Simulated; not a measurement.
# SrO: thermal expansion from first principles

SrO in the cubic space group Fm3̄m, with a = 5.064 Å. Computed with LDA phonons in the quasi-harmonic approximation.

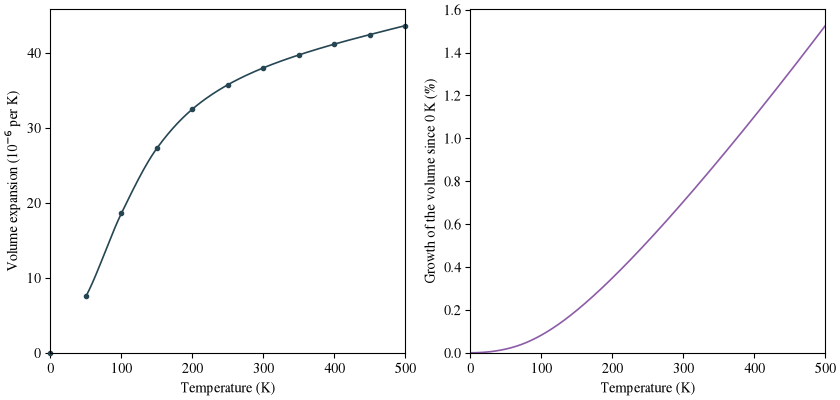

At 300 K the volume grows by 38.0 × 10⁻⁶ per kelvin, which is 12.7 × 10⁻⁶ for a length. From 0 to 500 K the volume grows by 1.53 % in all. These are quasi-harmonic values: phonons at several volumes, no other anharmonic effects.

Wall times in the study that this comes from, which may hold more runs than are used here (unnamed code, LDA, SrO, 2 atoms), all on 4 threads of Intel Xeon Platinum 8488C (Sapphire Rapids), shared host:

| run | k-mesh | cutoff | q-mesh | runs | wall time |
| --- | --- | --- | --- | --- | --- |
| SCF | 6×6×6 | 420 eV | – | 1 | 1.5 s |
| cell relaxation | 8×8×8 | 420 eV | – | 2 | 0.9 to 1.9 s each |
| DFPT phonons and thermal expansion | 8×8×8 | 487.2 eV | 2×2×2 | 1 | 55 s |
